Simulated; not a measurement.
# Magnetic state of PrSi2Pd2 from several starts, part 2 of 2

A self-consistent run ends on one state, which hangs on the start. Several orders of PrSi2Pd2 are therefore started and their energies compared.

Plane-wave spin-polarised DFT; first run at PBE with U = 6 eV on Pr f; each input names its own settings.

So far. Step 2 (Order 1, typed as ferro +): The run ends ferromagnetic, with moments up to 2.00 μB.

The database entry behind the starting cell has ideal inner coordinates that were not refined, so it need not match the best structure at ambient conditions.

In doubt: a part-filled 4f shell, where there is one, can sit in one of many states (steps 5, 6), so energies may not be the lowest and differences between runs may mislead; couplings from runs with rigid moments are approximate, which bears on exchange couplings and what follows from them; derivatives with an open 4f shell can jump between states (in some of the runs), which bears on exchange couplings and what follows from them.

**3. Order 2, typed as antiferro q=(0,1/2,0) +−**

Level of this step: PBE with U = 6 eV on Pr f; plane-wave spin-polarised DFT, collinear, default PAW files, self-consistent single point.

Wavevectors q are in fractions of the reciprocal vectors of the first cell as typed.

Opposed moments come next; the k mesh has the same density, so that energies compare.

To compare like with like, the orbital state of the lowest run so far is carried over.

This order needs a doubled cell of 10 atoms.

input.yaml reads:

```yaml
crystal:
  lattice:
    - [-2.11, 2.11, 4.9395]
    - [4.22, -4.22, 9.879]
    - [2.11, 2.11, -4.9395]
  atoms:
    - { symbol: Pr, position: [0.0, 0.0, 0.0], spin: 2.0 }
    - { symbol: Pr, position: [0.0, 0.5, 0.0], spin: -2.0 }
    - { symbol: Si, position: [0.375, 0.1875, 0.0] }
    - { symbol: Si, position: [0.375, 0.6875, 0.0] }
    - { symbol: Si, position: [0.625, 0.3125, 0.0] }
    - { symbol: Si, position: [0.625, 0.8125, 0.0] }
    - { symbol: Pd, position: [0.75, 0.125, 0.5] }
    - { symbol: Pd, position: [0.75, 0.625, 0.5] }
    - { symbol: Pd, position: [0.25, 0.375, 0.5] }
    - { symbol: Pd, position: [0.25, 0.875, 0.5] }
magnetization:
  spin_polarized: true
kpoints:
  mp_grid: { grid: [12, 6, 12] }
hamiltonian:
  xc: pbe
  hubbard:
    occupation_matrices:
      a0_more:
        matrix:
          - [0.0077, 0.0, 0.0, 0.0, -0.0001, 0.0, 0.0]
          - [0.0, 0.6674, -0.1846, 0.0, 0.0, 0.4189, -0.0736]
          - [0.0, -0.1846, 0.6674, 0.0, 0.0, 0.0736, -0.4189]
          - [0.0, 0.0, 0.0, 0.0119, 0.0, 0.0, 0.0]
          - [-0.0001, 0.0, 0.0, 0.0, 0.0077, 0.0, 0.0]
          - [0.0, 0.4189, 0.0736, 0.0, 0.0, 0.3318, -0.1848]
          - [0.0, -0.0736, -0.4189, 0.0, 0.0, -0.1848, 0.3318]
      a0_less:
        matrix:
          - [0.007, 0.0, 0.0, 0.0, 0.0, 0.0, 0.0]
          - [0.0, 0.0072, 0.0002, 0.0, 0.0, 0.0005, 0.0]
          - [0.0, 0.0002, 0.0072, 0.0, 0.0, 0.0, -0.0005]
          - [0.0, 0.0, 0.0, 0.0088, 0.0, 0.0, 0.0]
          - [0.0, 0.0, 0.0, 0.0, 0.0072, 0.0, 0.0]
          - [0.0, 0.0005, 0.0, 0.0, 0.0, 0.0058, 0.0001]
          - [0.0, 0.0, -0.0005, 0.0, 0.0, 0.0001, 0.0058]
    sites:
      - { site: 0, l: f, u_eff: 6.0, starting_ns: [{ spin: up, occupation_matrix: a0_more }, { spin: down, occupation_matrix: a0_less }] }
      - { site: 1, l: f, u_eff: 6.0, starting_ns: [{ spin: up, occupation_matrix: a0_less }, { spin: down, occupation_matrix: a0_more }] }
scf:
  occupations: { method: fermi_dirac, width: 0.15 }
  lower_state_search: "off"
checkpoint:
  write: ground.run
  compress: false
  write_wavefunctions: false
  write_every: 100000
output:
  write_density: true
  write_potential: true
  elf: true
  volumetric_format: npy
```

Command:

```console
$ dft run input.yaml --threads 4 --pin off --max-ram 8192MiB --backend cpu --events-out ev --progress --plain --runs-dir out
```

Numbers of over 12 decimals in the logs are rounded to 6 here.

Output:

```text
Warning: crystal.symmetry: narrowed to the stabiliser of the occupation matrices — unitary ops 4 → 2, anti-unitary 4 → 2; lowered by the specified shells (site 0, l: f), (site 1, l: f); largest admitted image defect 2.2e-16, smallest excluded 3.7e-1 — at a splitting's scale: the group the occupation matrices' own texture admits
Pr: projections on atomic orbitals take those of the free atom [Kr 4d10] 4f3 5s2 5p6 5d0 6s2, of charge +0.00 (hamiltonian.pseudopotentials.projection_atoms); the dataset's partial waves leave at most 1.4e-3 of an orbital's norm unspanned inside its sphere
Si: projections on atomic orbitals take those of the free atom [Ne] 3s2 3p2, of charge +0.00 (hamiltonian.pseudopotentials.projection_atoms); the dataset's partial waves leave at most 6.1e-8 of an orbital's norm unspanned inside its sphere
Pd: projections on atomic orbitals take those of the free atom [Ar 3d10] 4s2 4p6 4d10, of charge +0.00 (hamiltonian.pseudopotentials.projection_atoms); the dataset's partial waves leave at most 1.0e-5 of an orbital's norm unspanned inside its sphere
band count auto-derived: 74, from the close of a first SCF at 71 (N_el = 114.0; filled up to band 57; 71 by the electrons, moments and atoms)
Engine: dft, aarch64-unknown-linux-gnu
Pseudopotentials: kind: paw
Pseudopotential: Pr, paw, valence charge 13, recommended cutoff 420 eV (normal), Pr.paw
Pseudopotential: Si, paw, valence charge 4, recommended cutoff 420 eV (normal), Si.paw
Pseudopotential: Pd, paw, valence charge 18, recommended cutoff 420 eV (normal), Pd.paw
Functional definition: PBE
  parameter kappa = 0.804
  parameter beta = 0.066725
  exchange = pbe_x(kappa = kappa, mu = beta*pi^2/3)
  correlation = pbe_c(beta = beta)
Crystal: 10 atoms, lattice volume = 175.929 Å³
Basis set: ecut = 420 eV, 3409 PW (Γ)
Bands: 71, of which v1, the nominal top of the filled ones, is band 57 counted from 1 (56 counted from 0)
Symmetry: 2 space group operations
k-points: 436 of 864
Non-local potential: Pr, projectors of the file, l = 0: 3, l = 1: 2, l = 2: 2, l = 3: 3
Non-local potential: Si, projectors of the file, l = 0: 2, l = 1: 2, l = 2: 2
Non-local potential: Pd, projectors of the file, l = 0: 2, l = 1: 2, l = 2: 2, l = 3: 1
PAW form: soft (Blöchl's): semilocal exchange-correlation on the pseudo side does not see the compensation charge
PAW one-centre angular grid: Pr, 590 points (default); XC on 64 Gauss nodes
PAW one-centre angular grid: Si, 110 points (default); XC on 64 Gauss nodes
PAW one-centre angular grid: Pd, 590 points (default); XC on 64 Gauss nodes
Initial density: superposition of atomic densities (chi_scale 0.1, normalization cell, long waves kept (reshape's long-wave potential 0.00 eV rms))
Starting moments: Σ|m| = 4 μB on 2 of 10 sites
Initial wavefunctions: pseudopotential atomic-orbital guess
Functional: x = pbe(κ = 0.804, μ = 0.219515), c = pbe(β = 0.066725)
SCF iter   1: F=—  HF=-44366.783069 eV  |F-HF|=—  |Δ(HF+E_count)|=         —  Δρ=3.75e-1 (↑3.75e-1 ↓3.75e-1)  dr2=1.34e3  dr2_m=6.13e1  M=0.000 μB ∫|m|=12.953 μB  β_m=1.00  ethr=3.10e-3  ⟨swp⟩=5.7  Hψ=112751  notcnv=0
preconditioner: auto → Kerker (q_TF=auto, 2.538 Å⁻¹)  [metal: Δε(μ)=0.000 eV  Ē_g=6.781 eV  σ=0.150 eV  W_gap=0.00  n_scr=54 (ndim 8)  ℏωp=24.7 eV  f_vac=0.000  D(μ)=16.40/eV (n_scr^D=206)]
spin=Collinear: Kerker preconditioning applied to the charge; magnetization (m = ρ↑ − ρ↓) channel mixes plain (no charge-response kernel on spin).
SCF iter   2: F=—  HF=-44354.192805 eV  |F-HF|=—  |Δ(HF+E_count)|=    1.26e1  Δρ=1.92e-1 (↑1.92e-1 ↓1.92e-1)  dr2=1.79e2  dr2_m=2.37e1  M=0.000 μB ∫|m|=0.452 μB  β_m=0.30  ethr=3.10e-3  ⟨swp⟩=11.4  Hψ=209239  notcnv=0  defer=187
SCF iter   3: F=—  HF=-44325.324672 eV  |F-HF|=—  |Δ(HF+E_count)|=    2.89e1  Δρ=1.44e-1 (↑1.44e-1 ↓1.44e-1)  dr2=1.08e2  dr2_m=1.14e1  M=0.000 μB ∫|m|=0.460 μB  β_m=0.30  ethr=3.10e-3  ⟨swp⟩=9.1  Hψ=94973  notcnv=0  defer=592
SCF iter   4: F=—  HF=-45167.337392 eV  |F-HF|=—  |Δ(HF+E_count)|=    8.42e2  Δρ=8.02e-1 (↑8.02e-1 ↓8.02e-1)  dr2=7.16e3  dr2_m=1.47e0  M=0.000 μB ∫|m|=0.814 μB  β_m=0.30  ethr=3.10e-3  ⟨swp⟩=18.7  Hψ=416897  notcnv=3  defer=1134
SCF iter   5: F=—  HF=-44315.209882 eV  |F-HF|=—  |Δ(HF+E_count)|=    8.52e2  Δρ=9.95e-2 (↑9.95e-2 ↓9.95e-2)  dr2=8.81e1  dr2_m=4.25e-1  M=0.000 μB ∫|m|=0.254 μB  β_m=0.30  ethr=3.10e-3  ⟨swp⟩=15.0  Hψ=252267  notcnv=16  defer=1891
SCF iter   6: F=—  HF=-44303.401158 eV  |F-HF|=—  |Δ(HF+E_count)|=    1.18e1  Δρ=8.33e-2 (↑8.33e-2 ↓8.33e-2)  dr2=5.48e0  dr2_m=9.67e0  M=0.000 μB ∫|m|=4.109 μB  β_m=1.00  ethr=3.10e-3  ⟨swp⟩=15.0  Hψ=227427  notcnv=0  defer=2248
SCF iter   7: F=—  HF=-44307.383598 eV  |F-HF|=—  |Δ(HF+E_count)|=    3.98e0  Δρ=1.33e-2 (↑1.33e-2 ↓1.33e-2)  dr2=3.78e-1  dr2_m=1.05e-1  M=0.000 μB ∫|m|=4.126 μB  β_m=1.00  ethr=3.10e-3  ⟨swp⟩=6.3  Hψ=86254  notcnv=11  defer=204
SCF iter   8: F=—  HF=-44309.509870 eV  |F-HF|=—  |Δ(HF+E_count)|=    2.13e0  Δρ=1.27e-2 (↑1.27e-2 ↓1.27e-2)  dr2=1.43e0  dr2_m=6.21e-2  M=0.000 μB ∫|m|=4.360 μB  β_m=1.00  ethr=3.31e-4  ⟨swp⟩=8.8  Hψ=111096  notcnv=0  defer=3251
SCF iter   9: F=—  HF=-44310.365124 eV  |F-HF|=—  |Δ(HF+E_count)|=   8.55e-1  Δρ=5.82e-3 (↑5.82e-3 ↓5.82e-3)  dr2=3.13e-1  dr2_m=1.35e-2  M=0.000 μB ∫|m|=4.291 μB  β_m=1.00  ethr=3.31e-4  ⟨swp⟩=6.9  Hψ=77799  notcnv=0  defer=2117
SCF iter  10: F=—  HF=-44310.822672 eV  |F-HF|=—  |Δ(HF+E_count)|=   4.58e-1  Δρ=3.33e-3 (↑3.33e-3 ↓3.33e-3)  dr2=1.19e-1  dr2_m=2.69e-3  M=0.000 μB ∫|m|=4.264 μB  β_m=0.30  ethr=2.75e-4  ⟨swp⟩=7.0  Hψ=77660  notcnv=0  defer=2667
Mixer restart at iter 10: flushing history
spin-set hold released at iteration 10 (site moments contracting): the magnetisation degrees of freedom join the quasi-Newton model from the next iteration; the mixer history was flushed
SCF iter  11: F=—  HF=-44311.067045 eV  |F-HF|=—  |Δ(HF+E_count)|=   2.44e-1  Δρ=1.55e-3 (↑1.55e-3 ↓1.55e-3)  dr2=2.36e-2  dr2_m=4.88e-4  M=0.000 μB ∫|m|=4.251 μB  β_m=0.59  ethr=1.05e-4  ⟨swp⟩=6.7  Hψ=83465  notcnv=0  defer=3260
SCF iter  12: F=—  HF=-44311.336360 eV  |F-HF|=—  |Δ(HF+E_count)|=   2.69e-1  Δρ=1.07e-3 (↑1.07e-3 ↓1.07e-3)  dr2=1.20e-2  dr2_m=3.35e-5  M=0.000 μB ∫|m|=4.244 μB  β_m=0.58  ethr=2.07e-5  ⟨swp⟩=8.2  Hψ=99686  notcnv=0  defer=3344
SCF iter  13: F=—  HF=-44311.338018 eV  |F-HF|=—  |Δ(HF+E_count)|=   1.66e-3  Δρ=1.93e-4 (↑1.93e-4 ↓1.93e-4)  dr2=2.08e-4  dr2_m=1.35e-5  M=0.000 μB ∫|m|=4.243 μB  β_m=0.60  ethr=1.05e-5  ⟨swp⟩=5.1  Hψ=68762  notcnv=0  defer=2291
```

Elapsed: 7.7 min, on 4 threads of Arm Neoverse N1, shared host; peak memory 6.4 GiB.

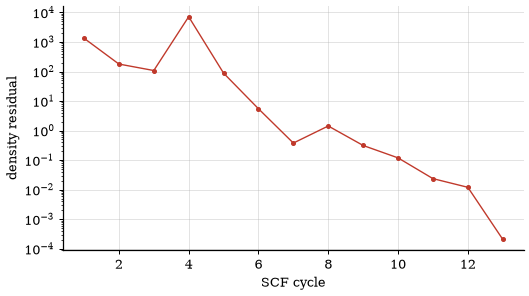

Residual by cycle in this run.

The run was cut off at its time limit.

After 13 cycles the residual stands at 2.1e-4.

**4. Start 3: antiferro q=(1/2,1/2,1/2) +−**

To compare like with like, the orbital state of the lowest run so far is carried over.

This order needs a doubled cell of 10 atoms.

input.yaml, the sections that differ from step 3:

```yaml
crystal:
  lattice:
    - [-4.22, 4.22, 9.879]
    - [0.0, 0.0, 9.879]
    - [0.0, 4.22, 0.0]
  atoms:
    - { symbol: Pr, position: [0.0, 0.0, 0.0], spin: 2.0 }
    - { symbol: Pr, position: [0.5, 0.0, 0.0], spin: -2.0 }
    - { symbol: Si, position: [0.0, 0.375, 0.0] }
    - { symbol: Si, position: [0.5, 0.375, 0.0] }
    - { symbol: Si, position: [0.0, 0.625, 0.0] }
    - { symbol: Si, position: [0.5, 0.625, 0.0] }
    - { symbol: Pd, position: [0.0, 0.25, 0.5] }
    - { symbol: Pd, position: [0.5, 0.25, 0.5] }
    - { symbol: Pd, position: [0.5, 0.75, 0.5] }
    - { symbol: Pd, position: [0.0, 0.75, 0.5] }
kpoints:
  mp_grid: { grid: [6, 12, 12] }
# magnetization, hamiltonian, scf, checkpoint: as in step 3
# output: removed
```

Output:

```text
Warning: crystal.symmetry: narrowed to the stabiliser of the occupation matrices — unitary ops 16 → 8, anti-unitary 16 → 8; lowered by the specified shells (site 0, l: f), (site 1, l: f); largest admitted image defect 8.9e-16, smallest excluded 3.7e-1 — at a splitting's scale: the group the occupation matrices' own texture admits
[...]
k-point 1 ↑: bands = [... 53 lower, 14.0666, 14.2803, 14.3870, 15.7930, 15.9973, 16.0267, 16.9784, 17.0448, ... 13 higher]
  k-point 2 ↑: bands = [... 53 lower, 14.2651, 14.2831, 14.3230, 15.1713, 15.9692, 16.6711, 16.7740, 16.8297, ... 13 higher]
  k-point 153 ↓: bands = [... 53 lower, 13.7017, 13.7141, 13.7252, 14.3197, 14.3205, 14.3219, 14.3271, 17.1869, ... 13 higher]
Occupation matrices written to <dir>
[key lines of the parts left out:]
SCF converged after 34 iterations (32 of them on 71 bands)
Magnetization: 0.0000 μB (57.0000 up, 57.0000 down)
Free energy (F): -44311.338817 eV
Fermi energy:    15.039621 eV
```

Wall time 7.6 min (4 threads); peak memory 3 GiB.

The run was cut off at the time limit after its SCF loop had closed; no result of it is taken.

**5. Run 4 (antiferro q=(0,0,1/2) +−)**

A self-consistent run from these starting moments shows which magnetic state they lead to.

The shells start from the occupation matrices of the lowest run so far, in the hope that the orders share one orbital state.

The cell is doubled to 10 atoms to hold this order.

input.yaml, the sections that differ from step 4:

```yaml
crystal:
  lattice:
    - [-2.11, 2.11, 4.9395]
    - [2.11, -2.11, 4.9395]
    - [4.22, 4.22, -9.879]
  atoms:
    - { symbol: Pr, position: [0.0, 0.0, 0.0], spin: 2.0 }
    - { symbol: Pr, position: [0.0, 0.0, 0.5], spin: -2.0 }
    - { symbol: Si, position: [0.375, 0.375, 0.0] }
    - { symbol: Si, position: [0.375, 0.375, 0.5] }
    - { symbol: Si, position: [0.625, 0.625, 0.0] }
    - { symbol: Si, position: [0.625, 0.625, 0.5] }
    - { symbol: Pd, position: [0.75, 0.25, 0.25] }
    - { symbol: Pd, position: [0.75, 0.25, 0.75] }
    - { symbol: Pd, position: [0.25, 0.75, 0.25] }
    - { symbol: Pd, position: [0.25, 0.75, 0.75] }
kpoints:
  mp_grid: { grid: [12, 12, 6] }
# magnetization, hamiltonian, scf, checkpoint: as in step 4
```

Output:

```text
[...]
Crystal: 10 atoms, lattice volume = 175.929 Å³
Basis set: ecut = 420 eV, 3423 PW (Γ)
Bands: 71, of which v1, the nominal top of the filled ones, is band 57 counted from 1 (56 counted from 0)
Symmetry: 8 space group operations
[...]
k-points: 154 of 864
[...]
Starting moments: Σ|m| = 4 μB on 2 of 10 sites
[...]
k-point 1 ↑: bands = [... 53 lower, 13.7816, 13.9013, 14.0662, 14.3545, 14.3831, 14.5161, 16.0147, 16.9706, ... 13 higher]
  k-point 2 ↑: bands = [... 53 lower, 14.0545, 14.1200, 14.2750, 14.2805, 14.3634, 14.7881, 15.1844, 17.1498, ... 13 higher]
  k-point 153 ↓: bands = [... 53 lower, 14.3185, 14.9953, 15.1482, 15.6865, 15.7759, 16.3083, 16.3426, 17.1737, ... 13 higher]
Occupation matrices written to <dir>
[key lines of the parts left out:]
SCF converged after 33 iterations (31 of them on 71 bands)
Magnetization: 0.0000 μB (57.0000 up, 57.0000 down)
Free energy (F): -44311.337736 eV
Fermi energy:    15.039512 eV
```

It took 6.2 min on 4 threads; peak memory 3 GiB.

The run ends antiferromagnetic, with moments up to 2.00 μB.

**6. Run 5 (ferro +)**

The density is converged from the given moments; the state reached depends on that start.

The same order again, its shells started from the orbital state of the lowest run.

input.yaml reads:

```yaml
crystal:
  lattice:
    - [-2.11, 2.11, 4.9395]
    - [2.11, -2.11, 4.9395]
    - [2.11, 2.11, -4.9395]
  atoms:
    - { symbol: Pr, position: [0.0, 0.0, 0.0], spin: 2.0 }
    - { symbol: Si, position: [0.375, 0.375, 0.0] }
    - { symbol: Si, position: [0.625, 0.625, 0.0] }
    - { symbol: Pd, position: [0.75, 0.25, 0.5] }
    - { symbol: Pd, position: [0.25, 0.75, 0.5] }
magnetization:
  spin_polarized: true
kpoints:
  mp_grid: { grid: [12, 12, 12] }
hamiltonian:
  xc: pbe
  hubbard:
    occupation_matrices:
      a0_more:
        matrix:
          - [0.0078, 0.0, 0.0, 0.0, -0.0002, 0.0, 0.0]
          - [0.0, 0.6663, -0.1959, 0.0, 0.0, 0.4132, -0.0787]
          - [0.0, -0.1959, 0.6663, 0.0, 0.0, 0.0787, -0.4132]
          - [0.0, 0.0, 0.0, 0.0117, 0.0, 0.0, 0.0]
          - [-0.0002, 0.0, 0.0, 0.0, 0.0077, 0.0, 0.0]
          - [0.0, 0.4132, 0.0787, 0.0, 0.0, 0.3329, -0.1961]
          - [0.0, -0.0787, -0.4132, 0.0, 0.0, -0.1961, 0.3329]
      a0_less:
        matrix:
          - [0.007, 0.0, 0.0, 0.0, 0.0, 0.0, 0.0]
          - [0.0, 0.0072, 0.0002, 0.0, 0.0, 0.0004, 0.0]
          - [0.0, 0.0002, 0.0072, 0.0, 0.0, 0.0, -0.0004]
          - [0.0, 0.0, 0.0, 0.009, 0.0, 0.0, 0.0]
          - [0.0, 0.0, 0.0, 0.0, 0.0072, 0.0, 0.0]
          - [0.0, 0.0004, 0.0, 0.0, 0.0, 0.0056, 0.0001]
          - [0.0, 0.0, -0.0004, 0.0, 0.0, 0.0001, 0.0056]
    sites:
      - { site: 0, l: f, u_eff: 6.0, starting_ns: [{ spin: up, occupation_matrix: a0_more }, { spin: down, occupation_matrix: a0_less }] }
scf:
  occupations: { method: fermi_dirac, width: 0.15 }
  lower_state_search: "off"
checkpoint:
  write: ground.run
  compress: false
  write_wavefunctions: false
  write_every: 100000
```

Output:

```text
[...]
Crystal: 5 atoms, lattice volume = 87.965 Å³
Basis set: ecut = 420 eV, 1685 PW (Γ)
Bands: 36, of which v1, the nominal top of the filled ones, is band 29 counted from 1 (28 counted from 0)
Symmetry: 8 space group operations
k-points: 280 of 1728
[...]
Starting moments: Σ|m| = 2 μB on 1 of 5 sites
[...]
k-point 1 ↑: bands = [... 25 lower, 12.7906, 12.8413, 13.7423, 14.0429, 14.3390, 16.0187, 16.9734, 17.1005, ... 5 higher]
  k-point 2 ↑: bands = [... 25 lower, 12.6803, 12.8200, 14.0910, 14.2391, 14.2635, 15.1286, 17.1257, 17.2812, ... 5 higher]
  k-point 279 ↓: bands = [... 25 lower, 14.2275, 15.6082, 15.6472, 17.7079, 18.1187, 18.1699, 18.3453, 18.4024, ... 5 higher]
Occupation matrices written to <dir>
[key lines of the parts left out:]
SCF converged after 20 iterations (18 of them on 36 bands)
Magnetization: 2.0739 μB (29.5369 up, 27.4631 down)
Free energy (F): -22155.668782 eV
Fermi energy:    15.039405 eV
```

It took 3.3 min on 4 threads; peak memory 1.7 GiB; 13 min of CPU time.

The run ends ferromagnetic, with moments up to 2.00 μB.

It ends on the same state as the earlier run of this order.

**7. Ranking**

Lowest of the starts tried; no proof of the ground state. Ranking, by row:

| typed order | final state | order kept | energy over the lowest (meV an atom) | energy (meV a magnetic atom) | largest moment (μB) | net moment (μB a cell) | atoms |
| --- | --- | --- | --- | --- | --- | --- | --- |
| antiferro q=(0,0,1/2) +- | antiferromagnetic | yes | 0 | 0 | 2.004 | 0 | 10 |
| ferro + | ferromagnetic | yes | 0.019 | 0.096 | 2.001 | 2.074 | 5 |

**8. What came out**

```yaml
lowest_of_the_finished_runs: antiferromagnetic (typed antiferro q=(0,0,1/2) +−)
largest_site_moment_in_that_state: 2.00 μB
net_moment_a_cell_in_that_state: 0 μB
next_state: ferromagnetic, 0.0960 meV a magnetic atom higher
```

Of the runs that finished, the antiferromagnetic state from the start «antiferro q=(0,0,1/2) +−» lies lowest, with moments up to 2.00 μB, 0.096 meV a magnetic atom below the next, a ferromagnetic state. The ranking misses a lower state: the start «antiferro q=(1/2,1/2,1/2) +−» had converged 0.11 meV an atom below the lowest ranked state before its run was cut in a later stage. When it was cut no result file was written. The two lowest states lie so close that the mesh, the functional or spin–orbit coupling could swap them. The moments on Pr change by no more than 1 % between the orders, so they keep their size. A coupling run on the lowest state with moments reads a negative rotation (-0.88 meV a cell at q = (-0.50, -0.50, 0.00) of its cell, a point of a coarse mesh), so another order, collinear or not, may lie lower; for orders in the ranking the self-consistent energies outweigh this reading. Not in the ranking, since the run did not finish: «antiferro q=(0,1/2,0) +−» and «antiferro q=(1/2,1/2,1/2) +−».

What this leaves open: Only free energies at a smearing of 0.15 eV are compared; with states at the Fermi level the differences shift at zero width. Only 2 distinct collinear end states were compared; further patterns, canted and longer-period orders are not in the ranking. This is not the lowest state: the start «antiferro q=(1/2,1/2,1/2) +−» had converged 0.11 meV an atom lower before its run was cut in a later stage, so the results are those of an excited state. The cell is a database entry; whether it is the phase that this substance takes at low temperature was not checked, so the results belong to this structure alone. The program's own search for lower states was off in the run that this rests on. Open f shells have many stationary orbital fillings and no spin–orbit coupling acts here, so the state need not be the lowest and spin-only moments miss the orbital part.

[Logs and program files are shortened in this print: banners, set-up blocks, solver, clock and traceback lines can be left out without a mark of their own.]

[Logs are printed without paths, hosts, clocks, repeated set-up lines and the standing remarks that a program may print on its own settings, such as how far it seeks lower states.]

[Hosts, paths, dates, database ids (printed as entryN), source tags and the programs' standing remarks are cut or masked in the printed files.]

[Where a cell is said to come from a database of computed structures, the database is the Materials Project.]
